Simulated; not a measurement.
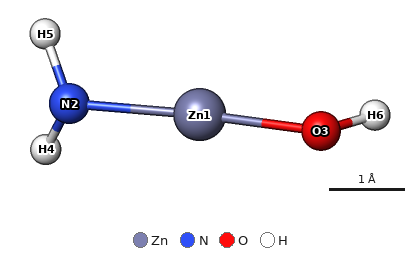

Fig. 1: The structure (ball-and-stick view, seen at a tilt; atoms are numbered from 1 in the order of the input). Sticks mark near contacts. Bond lengths as drawn: H–N 1.01 Å, H–O 0.96 Å, N–Zn 1.81 Å and O–Zn 1.77 Å.

## Single-point calculation of ZnNH3O

System: ZnNH3O.
Method: RKS B3LYP-D4/def2-TZVPP.

The geometry comes from this level: PBE0-D4/def2-TZVP.

### Input
```yaml
crystal:
  periodic: [false, false, false]
  atoms:
    - {symbol: Zn, position_ang: [0.356619, -0.276656, 0.370908]}
    - {symbol: N, position_ang: [1.281598, 0.982343, -0.542860]}
    - {symbol: O, position_ang: [-0.745771, -1.433467, 1.135203]}
    - {symbol: H, position_ang: [2.011860, 0.640755, -1.152692]}
    - {symbol: H, position_ang: [1.668841, 1.735768, 0.008718]}
    - {symbol: H, position_ang: [-0.346444, -2.000444, 1.796618]}
basis:
  gaussian: {orbitals: def2-TZVPP}
hamiltonian: {xc: {name: B3LYP}, dispersion: d4}
```

Run as:
```bash
dft run in.yaml --threads 4 --pin off --events-out ev --progress --plain --max-ram 9574MiB
```

### What the program printed
```
Functional definition: B3LYP
  name "B3LYP"
  cite "Stephens, Devlin, Chabalowski & Frisch, J. Phys. Chem. 98, 11623 (1994) doi:10.1021/j100096a001"
  cite "Becke, Phys. Rev. A 38, 3098 (1988) doi:10.1103/PhysRevA.38.3098"
  cite "Lee, Yang & Parr, Phys. Rev. B 37, 785 (1988) doi:10.1103/PhysRevB.37.785"
  cite "Vosko, Wilk & Nusair, Can. J. Phys. 58, 1200 (1980) doi:10.1139/p80-159"
  parameter a0 = 0.2
  parameter ax = 0.72
  parameter ac = 0.81
  exchange = (1 - a0 - ax)*slater_x + ax*b88_x + a0*exact_x
  correlation = (1 - ac)*vwn_rpa_c + ac*lyp_c
1047 factors; their error is unknown
mean field evaluation 1: about -51993.6310 eV, gradient 9.9e1 eV
mean field evaluation 2: about -51928.6060 eV, gradient 2.0e2 eV
mean field evaluation 4: about -52008.8363 eV, gradient 2.0e1 eV
mean field evaluation 8: about -52009.5567 eV, gradient 4.8e-2 eV
mean field evaluation 16: about -52009.6288 eV, gradient 3.1e-5 eV
mean field -52009.62880792 eV, -1911.3186052985 hartree, gradient 3.1e-5 eV, S^2 0.000000; 0 other end points of the search recorded, 0 dependent functions left out
reference -52009.62903623 eV, -1911.3186136886 hartree; 24, 24 occupied and 144, 144 virtual orbitals, 1047 factors
Total energy: -52009.73771997 eV, -1911.3226077425 hartree
```

### Summary

```json
{"quantity": "outcome", "value": "converged"}
{"quantity": "total energy", "value": "−52009.7377 eV"}
{"quantity": "mean-field energy", "value": "−52009.6290 eV"}
{"quantity": "dispersion energy", "value": "−0.1087 eV"}
{"quantity": "SCF solution under orbital rotations", "value": "stable"}
{"quantity": "hardware", "value": "4 threads of Arm Neoverse V1, 23 GiB of memory available, shared host"}
{"quantity": "wall time", "value": "1.4 s (CPU time 4.8 s)"}
{"quantity": "peak memory", "value": "0.42 GiB"}
```
